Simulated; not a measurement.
# The antisite Be_H (site 2) in BeH2 (Ibam) at charge +2, part 2 of 2

Aim: the structure, spin and electronic states of Be_H (site 2) in BeH2 (Ibam) with charge +2. The model is a cell of 72 host atoms with 1 H taken out and 1 Be put in.

Plane-wave PAW DFT, PBEsol; relaxation and single points of a defect supercell at fixed charge in a uniform background.

So far: The structure; Geometry, PBEsol.

## (2) Geometry, PBEsol (continued)

Level of this step: plane-wave PAW DFT, PBEsol; relaxation of all atoms of a defect supercell at fixed charge in a uniform background.

Step by step:

```tsv
step	energy less that of the first step (eV)	largest force component (eV/Å)
1	0.0000	13.3093
2	-4.3952	7.5135
3	-6.5949	4.3387
4	-7.7722	2.7363
5	-8.4908	1.9335
6	-8.9840	1.4488
7	-9.3372	1.0103
8	-9.5781	0.4461
9	-9.6544	0.1807
10	-9.6018	0.3308
11	-9.6828	0.0915
12	-9.6986	0.0773
13	-9.7189	0.0529
14	-9.7185	0.1819
15	-9.7269	0.0377
16	-9.7278	0.0121
17	-9.7278	0.0121
```

Relaxation steps 10, 14 were tried and not accepted.

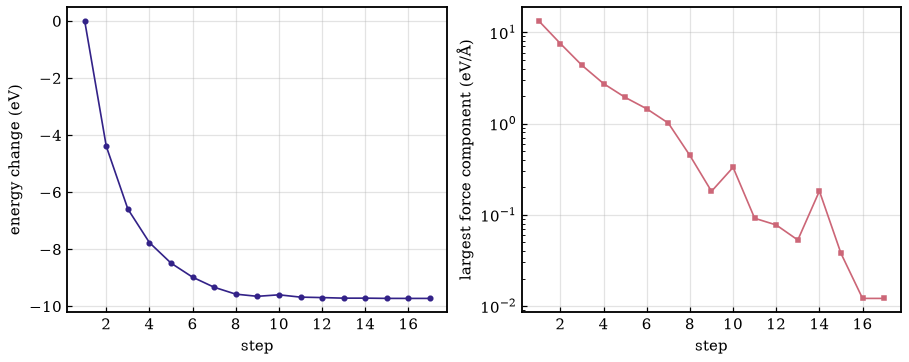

Energy and largest force along the relaxation.

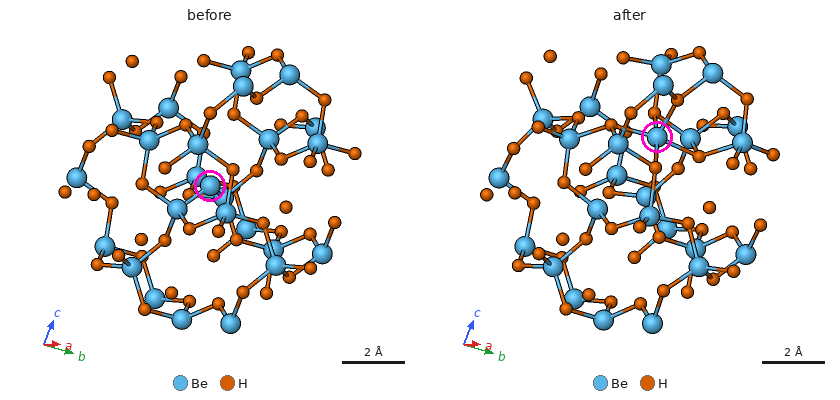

Before and after: the atoms that start within 5 Å of the centre. Be55, which moves most, is ringed if it is among them. Bonds to atoms that aren't drawn are left out.

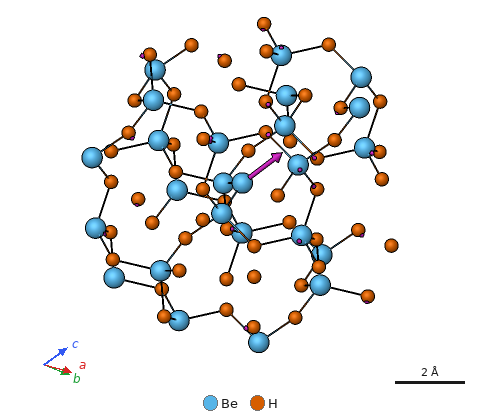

Displacements in the relaxation from the typed sites near the centre, scaled, the mean shift taken out; the longest in the cell stands for 2.02 Å. Bonds to atoms that aren't drawn are left out.

The atoms that moved most (Å, from the sites as typed, ahead of the random displacement, the mean shift of all atoms taken out):

```tsv
atom	dx	dy	dz	length
Be55	1.106	1.694	0.006	2.024
H30	-0.097	-0.190	-0.106	0.238
H67	0.112	0.107	0.116	0.193
Be4	-0.003	-0.157	0.083	0.177
H51	-0.008	-0.025	0.169	0.171
H33	-0.106	0.122	0.053	0.170
H42	0.001	-0.025	-0.166	0.168
H66	-0.011	0.154	0.051	0.163
```

The largest force component ends at 0.0121 eV/Å, within the tolerance of 0.02 eV/Å. The energy fell by 9.73 eV, counted from the randomly displaced start.

Neighbours of Be55 at the end:

```tsv
atom	distance (Å)
H58	1.602
H39	1.605
H33	1.607
H64	1.610
H46	1.621
Be12	2.215
Be21	2.219
Be10	2.759
Be2	2.767
Be5	2.787
```

## (3) Single point on the relaxed structure

The relaxed structure is kept and the sampling changed to a 2×2×2 shifted mesh. This run also reports how far each state near the gap is spread, and the spin density at the nuclei.

The sampling is now a 2×2×2 shifted mesh.

File qp2_M1.point/input.yaml:

```yaml
crystal:
  checkpoint: "../qp2_M1.relax.run"
  host: checkpoint
total_charge: 2
basis:
  ecutwfc: 420
  xc_grid: 2
hamiltonian:
  xc: pbesol
kpoints:
  mp_grid: { grid: [2, 2, 2], shift: [0.5, 0.5, 0.5] }
magnetization:
  spin_polarized: true
  initial_magnetization: 1
  spin_locking: { lock_magnetization: hard }
scf:
  occupations: { method: fermi_dirac, width: 0.01 }
  max_iter: 80
output:
  forces: true
  eigenvalues: true
  charged_corrections:
    epsilon: [3.63, 3.74, 3.59]
    static_epsilon: [4.37, 5.16, 5.26]
    defect_position: [0.53931, 0.46069, 0.280419]
  eigenstates: { localisation: true }
  populations: true
  efg: {}
checkpoint:
  read: "../qp2_M1.relax.run"
  write: "../qp2_M1.point.run"
  compress: false
  write_wavefunctions: false
  write_every: 100000
```

Launch:

```bash
dft run input.yaml --threads 4 --pin off --max-ram 7536MiB --backend cpu --events-out ev --progress --plain --runs-dir out
```

Numbers of over 12 decimals in the logs are rounded to 6 here.

The log of the run:

```text
[...]
crystal.checkpoint: the structure is that of <dir>, a `relax` run, at its step 17: its result, under pbesol at a charge of 2 e; 72 atoms read, 0 with a starting moment; crystal.structure_sha256 for this input is
[...]
Crystal: 72 atoms, lattice volume = 527.207 Å³
Basis set: ecut = 420 eV, 10305 PW (Γ), exchange–correlation on 160×120×144 points (8 copies of the dense FFT grid, shifted against one another)
Bands: 120, of which v1, the nominal top of the filled ones, is band 48 counted from 1 (47 counted from 0)
Symmetry: 1 space group operations
[...]
k-points: 4 of 8 (time reversal used)
[...]
Starting moments: Σ|m| = 1 μB on 72 of 72 sites; this step starts from the density that it was given
[...]
SCF iter   6: F=-2997.889359 eV  HF=-2997.889359 eV  |F-HF|=3.86e-10  |Δ(HF+E_count)|=   1.97e-8  Δρ=1.62e-7 (↑1.62e-7 ↓1.61e-7)  dr2=8.62e-10  dr2_m=2.00e-11  M=1.000 μB ∫|m|=1.056 μB  ethr=1.38e-11  ⟨swp⟩=2.0  Hψ=1372  notcnv=0
SCF 1 converged in 6 iterations: F = -2997.889359 eV  dr2 = 8.62e-10
[...]
SCF converged after 6 iterations
Stability checked in part: among states of this total moment the steps that led to this state did not find it unstable. No probe was made; neither looks for a lower state of another moment (fixed_total_moment; see scf.lower_state_search)
Magnetization: 1.0000 μB (48.0000 up, 47.0000 down)
Absolute magnetization: 1.0566 μB (∫|ρ↑−ρ↓|, with the PAW one-centre terms)
[...]
Per-site moments (μB) at R_I (Å): [(0.00234492, 0.589597), (0.00182882, 0.585518), (8.51665141019455e-5, 0.588751), [... 69 left out ...]
Free energy (F): -2997.889359 eV
[...]
Internal energy: -2997.889359 eV  (E = F + TS)
E sigma→0 (E₀):  -2997.889359 eV
Fermi energy:    1.602239 (↑ 2.482355, ↓ 0.630873) eV
[...]
--- Forces (eV/Å), atoms counted from 1 ---
  atom   1  Be    -0.01163084     0.00104154    -0.00564484
  atom   2  Be    -0.00940664     0.00386152     0.02667348
  [... 11 atoms left out ...]
  atom  14  Be    -0.00804216     0.07787313    -0.02148111
  [... 8 atoms left out ...]
  atom  23  Be     0.00501578    -0.03972833    -0.00978908
  [... 11 atoms left out ...]
  atom  35  H     -0.02714389    -0.00849484    -0.00174293
  [... 5 atoms left out ...]
  atom  41  H     -0.00122041     0.00040023     0.00005582
  [... 1 atom left out ...]
  atom  43  H     -0.00065523    -0.00610203     0.00869096
  [... 11 atoms left out ...]
  atom  55  Be     0.01149217    -0.02541153    -0.00845147
  [... 2 atoms left out ...]
  atom  58  H     -0.01456739    -0.01980772     0.01630039
  [... 1 atom left out ...]
  atom  60  H     -0.02951824    -0.00151426     0.01330733
  [... 5 atoms left out ...]
  atom  66  H     -0.01631982    -0.03294159     0.02715967
  [... 3 atoms left out ...]
  atom  70  H      0.00241170    -0.01631355    -0.00850071
  [... 2 atoms left out ...]
  max |Σ_I F_I| component: 5.81e-6 eV/Å
--- PAW observables at the nuclei: V_zz in 10²¹ V/m², potentials from the cell's mean, atoms counted from 1 ---
  [... 26 lines on atoms farther from the defect left out ...]
  atom  14  Be V_zz =    +0.687917   η = 0.4804   by run symmetry: allowed
            electrostatic potential = -236.010995 V   contact ρ = 235.917393 e/Å³   contact ρ_s (e/Å³): all electrons +0.122500, valence +0.184614
  [... 16 lines on atoms farther from the defect left out ...]
  atom  23  Be V_zz =    +0.555903   η = 0.1161   by run symmetry: allowed
[...]
atom  35  H  V_zz =    +1.369729   η = 0.4038   by run symmetry: allowed
[...]
atom  41  H  V_zz =    +1.339337   η = 0.4402   by run symmetry: allowed
[...]
atom  43  H  V_zz =    +1.152966   η = 0.5511   by run symmetry: allowed
[...]
atom  55  Be V_zz =    -0.249179   η = 0.9179   by run symmetry: allowed
[...]
atom  58  H  V_zz =    -0.650631   η = 0.6196   by run symmetry: allowed
[...]
atom  60  H  V_zz =    +1.377545   η = 0.4029   by run symmetry: allowed
[...]
atom  66  H  V_zz =    +1.073358   η = 0.6286   by run symmetry: allowed
[...]
atom  70  H  V_zz =    +1.080162   η = 0.6070   by run symmetry: allowed
[...]
F Makov-Payne    = n/a  (the rows are of the electrons' constant alone; dft place-levels tells what screens the charge)
[...]
--- Band table (eV; the first three rows and the last of 8) ---
[...]
[... further k-points left out ...]
--- Löwdin populations: 72 sites ---
  site symbol       q [e]    m [muB]
     0     Be      0.5881     0.0099
     1     Be      0.5901     0.0042
  [... 11 atoms left out ...]
    13     Be      0.6976     0.1163
  [... 8 atoms left out ...]
    22     Be      0.7137     0.1634
  [... 11 atoms left out ...]
    34      H      1.5766     0.0325
  [... 5 atoms left out ...]
    40      H      1.5573     0.0205
  [... 1 atom left out ...]
    42      H      1.5622    -0.0000
  [... 11 atoms left out ...]
    54     Be      0.5809     0.0440
  [... 2 atoms left out ...]
    57      H      1.5765     0.0044
  [... 1 atom left out ...]
    59      H      1.5782     0.0306
  [... 5 atoms left out ...]
    65      H      1.5523     0.0016
  [... 3 atoms left out ...]
    69      H      1.5512     0.0006
  [... 2 atoms left out ...]
  spilling = 0.067744 (of n_electrons = 95.000000)
```

Elapsed: 40 s, on 4 threads of Arm Neoverse V1, shared host; peak memory 1.7 GiB; 2.6 min of CPU time.

Under PBEsol at a 2×2×2 shifted mesh the largest force component on this structure is 0.09 eV/Å.

States next to the filling edge at the first k-point, on the run's own zero (eigenstates.tsv). The participation number counts the atoms that a state is spread over, of 72; bands count from 0.

```tsv
spin	band	energy (eV)	occupation	participation	largest share on	share
down	41	-1.408	1.00	34.1	H57	0.08
down	42	-1.316	1.00	34.6	H54	0.07
down	43	-1.256	1.00	33.2	H47	0.08
down	44	-1.165	1.00	29.7	H59	0.06
down	45	-1.095	1.00	36.7	H45	0.06
down	46	-0.918	1.00	44.2	H63	0.04
down	47	2.061	0.00	13.5	Be23	0.17
down	48	3.905	0.00	28.9	Be55	0.08
down	49	4.274	0.00	35.7	Be55	0.08
down	50	4.411	0.00	28.6	Be55	0.08
down	51	4.666	0.00	56.4	H58	0.04
up	42	-1.333	1.00	34.4	H54	0.08
up	43	-1.266	1.00	32.7	H47	0.08
up	44	-1.177	1.00	29.7	H59	0.07
up	45	-1.111	1.00	36.2	H45	0.06
up	46	-0.931	1.00	43.3	H63	0.05
up	47	1.022	1.00	10.6	Be23	0.21
up	48	3.825	0.00	33.5	Be55	0.09
up	49	4.041	0.00	28.6	Be55	0.11
up	50	4.371	0.00	27.6	Be55	0.08
up	51	4.606	0.00	54.6	H58	0.04
up	52	4.825	0.00	54.4	H39	0.04
```

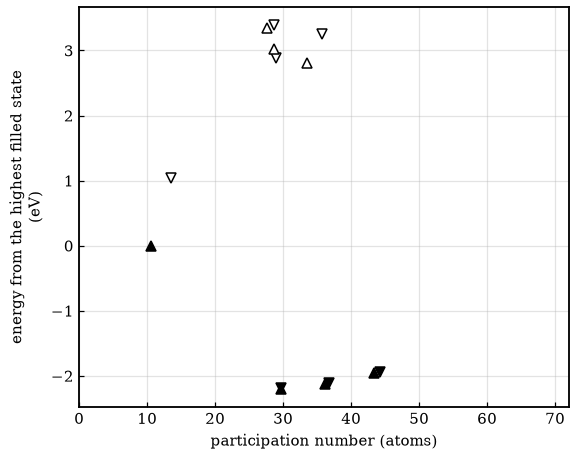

States next to the filling edge at the first k-point: energy against spread. Filled marks are occupied, open marks empty; triangles up and down are the spins.

Under PBEsol at the first k-point of a 2×2×2 shifted mesh, the highest filled state is spin up, spread over 11 of 72 atoms, and the lowest empty one, 1.04 eV above it, is spin down, spread over 13 of 72 atoms.

Valence electrons by atom (Löwdin), nearest atoms first, with the excess over far atoms of the same element, which can also hold differences between inequivalent host sites (the log counts sites from 0):

```tsv
atom	distance from the centre (Å)	electrons	excess
Be23	1.49	0.714	0.135
Be14	1.55	0.698	0.119
Be55	2.02	0.581	0.002
H66	2.22	1.552	-0.016
H70	2.31	1.551	-0.017
H43	2.35	1.562	-0.006
H60	2.36	1.578	0.010
H35	2.37	1.577	0.008
```

The atoms' spheres hold 0.16 of the 1 μB, none over 0.03 μB.

Contact couplings A = (2/3) μ0 ge μB gN μN ρs / (2S h), for each element's most abundant magnetic isotope:

```tsv
atom	isotope	distance from the centre (Å)	contact spin density (e/Å³)	A (MHz)
Be23	9Be	1.49	0.228	-21.2
H46	1H	3.64	0.0260	17.2
H35	1H	2.37	0.0254	16.8
H25	1H	4.18	0.0254	16.8
H29	1H	4.27	0.0226	15.0
H60	1H	2.36	0.0218	14.4
H53	1H	3.99	0.0208	13.8
H64	1H	2.51	0.0190	12.6
H39	1H	2.52	0.0187	12.4
H43	1H	2.35	-0.0173	-11.5
```

From the caveats of place-levels on the PBEsol run of this state at a 2×2×2 shifted mesh, each cut to its opening words:

- charge +2 (1 μB): it parts from the run at its places by a charge that spreads by about 1.7 Å along one vector (1.1 Å or more is wide), by its potential at epsilon [3.63, 3.74, [...]
- charge +2 (1 μB): its alignment with the host at atomic sites is doubtful: the mean over the far sites moves by +0.3739 eV from their farther parts to their nearer, more than [...]
- charge +2 (1 μB): its alignment with the host at atomic sites is doubtful: the bonds of the host's hydrogens, which are not read, differ in the charged cell from the host's by [...]
- charge +2 (1 μB): the far atoms show a dipole or second moment of the defect's charge, for which the correction takes or leaves out 0.707 eV: further moments aren't read, and [...]
- charge +2 (1 μB): its sublattices stand up to 0.0808 Å off the host's, which by the two runs' forces adds about +0.01 eV to its energy against the host's, and moves the band [...]
- charge +2 (1 μB): its displacements don't fall off away from the defect: farther atoms stand 0.053 Å off the host's places

## (4) Outcome

```json
{
 "charge": "+2",
 "total moment": "1.00 μB, locked in the input",
 "energy gained in the first finished relaxation of this state as set up": "9.73 eV, from the randomly displaced start",
 "largest displacement from the ideal sites": "2.02 Å",
 "neighbours of Be55": "H 1.60, H 1.60, H 1.61, H 1.61, H 1.62, Be 2.21, Be 2.22 Å",
 "correction by place-levels, image charge and alignment (PBEsol)": "1.91 eV",
 "move of Be55 off its site": "2.02 Å",
 "highest filled state at the first k-point": "spin up, spread over 11 of 72 atoms",
 "lowest empty state at the first k-point": "1.04 eV above it, spin down, spread over 13 of 72 atoms",
 "largest contact hyperfine coupling": "-21 MHz (9Be, Be23)"
}
```

What this shows: At charge +2 the cell relaxes by 9.73 eV from its start (a figure that depends in part on that start) in its first finished relaxation; after the last one (PBEsol) atoms stand up to 2.02 Å from the ideal sites; at the first k-point the highest filled state is spread over 11 of 72 atoms and the lowest empty one lies 1.04 eV above it. place-levels (PBEsol) holds charge +2 at 1 μB, and puts (+2/+1) at 0.34 eV above the valence top, with a gap of 4.83 eV. The energy fell by 9.728 eV from the randomly displaced start; against the sites as typed, Be55 ends farthest off, by 2.02 Å, once the mean shift is taken out. Be55 ends 2.02 Å from where it was put, so the defect's name tells the start alone. Against a neutral run at the same places, place-levels reads the difference in charge as wide (1.68 Å where it is widest against the cell, wide from 1.13 Å); the carrier so read can be that of either run. Limits: the images are only 8.0 Å apart; PBEsol makes the gap too small and tends to spread out bound carriers.

[Logs are printed without paths, hosts, clocks, repeated set-up lines and the standing remarks that a program may print on its own settings, such as how far it seeks lower states.]

[Hosts, paths, dates, database ids (printed as entryN), source tags and the programs' standing remarks are cut or masked in the printed files.]

[A defect's name tells the site on which it was built; relaxed atoms can leave that site.]

[For some hosts the program warned that the k-mesh of the response run may be too coarse for force constants and the static dielectric constant; such warnings are not shown here.]
